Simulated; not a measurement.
# The series with 48 electrons, Gd¹⁶⁺ to At³⁷⁺

What does a rising nuclear charge do to the levels of a fixed set of electrons? The series is run ion by ion, all in [Kr] 4d10 4f2.

Program: a radial shooting solver on a logarithmic mesh, Libxc functionals. Level of theory: scalar-relativistic Kohn-Sham, SCAN, spin-unpolarised, spherical densities, finite nucleus. These are calculated values, not measurements, unless marked.

## Step 1: Starting point

- electrons: 48
- ions: Gd¹⁶⁺, Tb¹⁷⁺, Dy¹⁸⁺, Ho¹⁹⁺, Er²⁰⁺, Tm²¹⁺, Yb²²⁺, Lu²³⁺, Hf²⁴⁺, Ta²⁵⁺, W²⁶⁺, Re²⁷⁺, Os²⁸⁺, Ir²⁹⁺, Pt³⁰⁺, Au³¹⁺, Hg³²⁺, Tl³³⁺, Pb³⁴⁺, Bi³⁵⁺, Po³⁶⁺, At³⁷⁺
- configuration: [Kr] 4d10 4f2

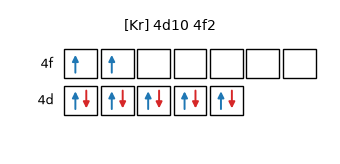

Occupation of the outer shells (arrows by Hund's rule).

## Step 2: Gd¹⁶⁺

Settings of this run:

```text
Z 64
configuration [Kr] 4d10 4f2
relativity scalar-relativistic
functional scan,scan
spin unpolarised
nucleus finite rms 5.1569 fm
c 137.035999084
```

## Step 3: Tb¹⁷⁺

Settings of this run:

```text
Z 65
configuration [Kr] 4d10 4f2
relativity scalar-relativistic
functional scan,scan
spin unpolarised
nucleus finite rms 5.06 fm
c 137.035999084
```

## Step 4: Dy¹⁸⁺

Settings of this run:

```text
Z 66
configuration [Kr] 4d10 4f2
relativity scalar-relativistic
functional scan,scan
spin unpolarised
nucleus finite rms 5.2218 fm
c 137.035999084
```

## Step 5: Ho¹⁹⁺

Settings of this run:

```text
Z 67
configuration [Kr] 4d10 4f2
relativity scalar-relativistic
functional scan,scan
spin unpolarised
nucleus finite rms 5.2022 fm
c 137.035999084
```

## Step 6: Er²⁰⁺

Settings of this run:

```text
Z 68
configuration [Kr] 4d10 4f2
relativity scalar-relativistic
functional scan,scan
spin unpolarised
nucleus finite rms 5.2516 fm
c 137.035999084
```

## Step 7: Tm²¹⁺

Settings of this run:

```text
Z 69
configuration [Kr] 4d10 4f2
relativity scalar-relativistic
functional scan,scan
spin unpolarised
nucleus finite rms 5.2256 fm
c 137.035999084
```

## Step 8: Yb²²⁺

Settings of this run:

```text
Z 70
configuration [Kr] 4d10 4f2
relativity scalar-relativistic
functional scan,scan
spin unpolarised
nucleus finite rms 5.3108 fm
c 137.035999084
```

## Step 9: Lu²³⁺

Settings of this run:

```text
Z 71
configuration [Kr] 4d10 4f2
relativity scalar-relativistic
functional scan,scan
spin unpolarised
nucleus finite rms 5.37 fm
c 137.035999084
```

## Step 10: Hf²⁴⁺

Settings of this run:

```text
Z 72
configuration [Kr] 4d10 4f2
relativity scalar-relativistic
functional scan,scan
spin unpolarised
nucleus finite rms 5.347 fm
c 137.035999084
```

## Step 11: Ta²⁵⁺

Settings of this run:

```text
Z 73
configuration [Kr] 4d10 4f2
relativity scalar-relativistic
functional scan,scan
spin unpolarised
nucleus finite rms 5.3507 fm
c 137.035999084
```

## Step 12: W²⁶⁺

Settings of this run:

```text
Z 74
configuration [Kr] 4d10 4f2
relativity scalar-relativistic
functional scan,scan
spin unpolarised
nucleus finite rms 5.3658 fm
c 137.035999084
```

## Step 13: Re²⁷⁺

Settings of this run:

```text
Z 75
configuration [Kr] 4d10 4f2
relativity scalar-relativistic
functional scan,scan
spin unpolarised
nucleus finite rms 5.3698 fm
c 137.035999084
```

## Step 14: Os²⁸⁺

Settings of this run:

```text
Z 76
configuration [Kr] 4d10 4f2
relativity scalar-relativistic
functional scan,scan
spin unpolarised
nucleus finite rms 5.4126 fm
c 137.035999084
```

## Step 15: Ir²⁹⁺

Settings of this run:

```text
Z 77
configuration [Kr] 4d10 4f2
relativity scalar-relativistic
functional scan,scan
spin unpolarised
nucleus finite rms 5.4032 fm
c 137.035999084
```

## Step 16: Pt³⁰⁺

Settings of this run:

```text
Z 78
configuration [Kr] 4d10 4f2
relativity scalar-relativistic
functional scan,scan
spin unpolarised
nucleus finite rms 5.427 fm
c 137.035999084
```

## Step 17: Au³¹⁺

Settings of this run:

```text
Z 79
configuration [Kr] 4d10 4f2
relativity scalar-relativistic
functional scan,scan
spin unpolarised
nucleus finite rms 5.4371 fm
c 137.035999084
```

## Step 18: Hg³²⁺

Settings of this run:

```text
Z 80
configuration [Kr] 4d10 4f2
relativity scalar-relativistic
functional scan,scan
spin unpolarised
nucleus finite rms 5.4648 fm
c 137.035999084
```

## Step 19: Tl³³⁺

Settings of this run:

```text
Z 81
configuration [Kr] 4d10 4f2
relativity scalar-relativistic
functional scan,scan
spin unpolarised
nucleus finite rms 5.4759 fm
c 137.035999084
```

## Step 20: Pb³⁴⁺

Settings of this run:

```text
Z 82
configuration [Kr] 4d10 4f2
relativity scalar-relativistic
functional scan,scan
spin unpolarised
nucleus finite rms 5.5012 fm
c 137.035999084
```

## Step 21: Bi³⁵⁺

Settings of this run:

```text
Z 83
configuration [Kr] 4d10 4f2
relativity scalar-relativistic
functional scan,scan
spin unpolarised
nucleus finite rms 5.5211 fm
c 137.035999084
```

## Step 22: Po³⁶⁺

Settings of this run:

```text
Z 84
configuration [Kr] 4d10 4f2
relativity scalar-relativistic
functional scan,scan
spin unpolarised
nucleus finite rms 5.5628 fm
c 137.035999084
```

## Step 23: At³⁷⁺

Settings of this run:

```text
Z 85
configuration [Kr] 4d10 4f2
relativity scalar-relativistic
functional scan,scan
spin unpolarised
nucleus finite rms 5.5391 fm
c 137.035999084
```

Q: Predict the outcome of this session. Wanted: for each run, ion; E; ε(3d); ε(4s); ε(4p); ε(4d); ε(4f); <r>(4f).

The runs gave:

```csv
ion,E (hartree),ε(3d) (eV),ε(4s) (eV),ε(4p) (eV),ε(4d) (eV),ε(4f) (eV),<r>(4f) (bohr)
Gd¹⁶⁺,-11189.7980,-1539.6,-713.72,-616.05,-480.16,-329.78,0.6290
Tb¹⁷⁺,-11613.3225,-1638.5,-769.82,-667.17,-525.59,-368.93,0.6024
Dy¹⁸⁺,-12045.7823,-1740.6,-828.04,-720.20,-572.82,-409.93,0.5785
Ho¹⁹⁺,-12487.3938,-1845.9,-888.39,-775.14,-621.86,-452.74,0.5567
Er²⁰⁺,-12938.1429,-1954.3,-950.87,-831.99,-672.70,-497.37,0.5368
Tm²¹⁺,-13398.1647,-2065.8,-1015.5,-890.75,-725.33,-543.79,0.5185
Yb²²⁺,-13867.4508,-2180.5,-1082.3,-951.41,-779.75,-592.00,0.5016
Lu²³⁺,-14346.1449,-2298.4,-1151.3,-1014.0,-835.95,-641.99,0.4859
Hf²⁴⁺,-14834.3732,-2419.3,-1222.4,-1078.5,-893.94,-693.74,0.4713
Ta²⁵⁺,-15332.1600,-2543.4,-1295.8,-1144.9,-953.70,-747.27,0.4576
W²⁶⁺,-15839.6045,-2670.7,-1371.3,-1213.2,-1015.3,-802.55,0.4449
Re²⁷⁺,-16356.8177,-2801.0,-1449.2,-1283.4,-1078.6,-859.58,0.4328
Os²⁸⁺,-16883.8528,-2934.5,-1529.2,-1355.6,-1143.7,-918.36,0.4215
Ir²⁹⁺,-17420.8967,-3071.2,-1611.6,-1429.7,-1210.6,-978.89,0.4108
Pt³⁰⁺,-17967.9715,-3210.9,-1696.3,-1505.7,-1279.2,-1041.2,0.4007
Au³¹⁺,-18525.2353,-3353.8,-1783.3,-1583.7,-1349.7,-1105.2,0.3912
Hg³²⁺,-19092.7630,-3499.8,-1872.7,-1663.7,-1421.9,-1170.9,0.3821
Tl³³⁺,-19670.7175,-3649.0,-1964.4,-1745.5,-1495.9,-1238.4,0.3734
Pb³⁴⁺,-20259.1764,-3801.3,-2058.6,-1829.4,-1571.6,-1307.6,0.3652
Bi³⁵⁺,-20858.2959,-3956.8,-2155.2,-1915.2,-1649.2,-1378.5,0.3573
Po³⁶⁺,-21468.1549,-4115.4,-2254.3,-2003.0,-1728.5,-1451.2,0.3498
At³⁷⁺,-22089.0724,-4277.1,-2355.9,-2092.8,-1809.7,-1525.6,0.3427
```

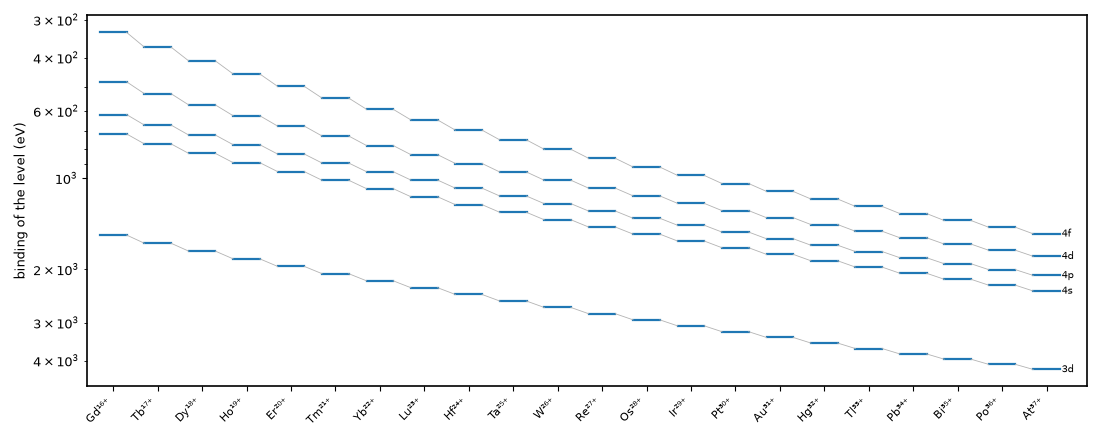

The outer levels along the series, on a logarithmic scale; empty levels red.

What this shows: Between Gd¹⁶⁺ and At³⁷⁺, 4f binds 4.63 times more strongly and its mean radius falls by a factor 1.84. The order of these tabulated levels, which need not hold every outer shell, does not change along the series. The configuration is held, so it need not be the ground state of every ion.

Time and hardware: 22 timed runs behind this took 0.07 s of wall time each, on one thread (processor not recorded).
